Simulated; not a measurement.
# Band structure of Y₂CBr₂

A single layer of Y₂CBr₂ with a hexagonal cell, 6.5 Å from its lowest to its highest nuclei; a = 3.768 Å in the plane. The bands below were taken from a PBE calculation by the program (a plane-wave cutoff of 420 eV and 8 × 8 × 1 k-points). Zero is the top of the valence band.

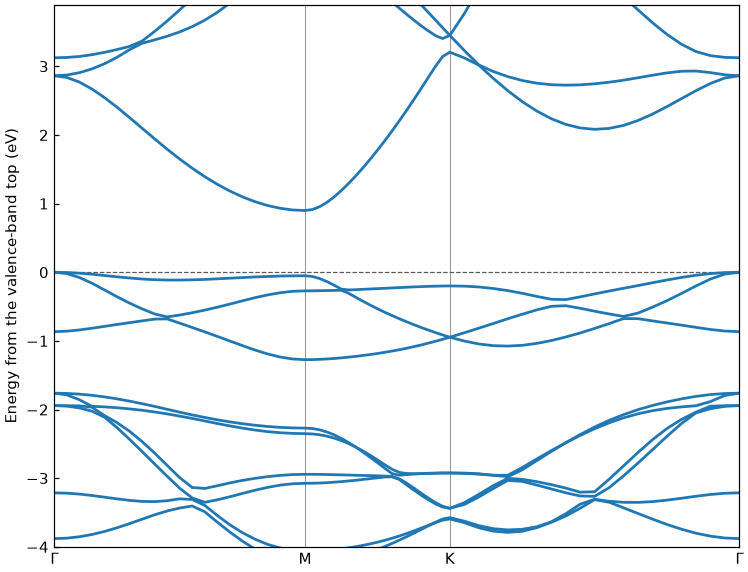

Along this path the valence-band top lies at Γ and the conduction-band bottom at M. The gap between them is 0.90 eV and indirect; the smallest vertical gap is 0.95 eV, at M. The uppermost set of filled bands, three in number, spans 1.3 eV on these lines. PBE as a rule gives too small a gap, so the measured one is probably larger. Spin–orbit coupling isn't included.

| point | highest filled (eV) | lowest empty (eV) | difference (eV) |
| --- | --- | --- | --- |
| Γ | 0.00 | 2.86 | 2.86 |
| M | −0.05 | 0.90 | 0.95 |
| K | −0.20 | 3.21 | 3.41 |

Cost of the run (SCF and bands, PBE, Y2CBr2, 5 atoms, k-mesh 8×8×1, cutoff 420 eV): 4.6 s of wall time on 4 threads of AMD EPYC 7R43 (Zen 3), shared host.
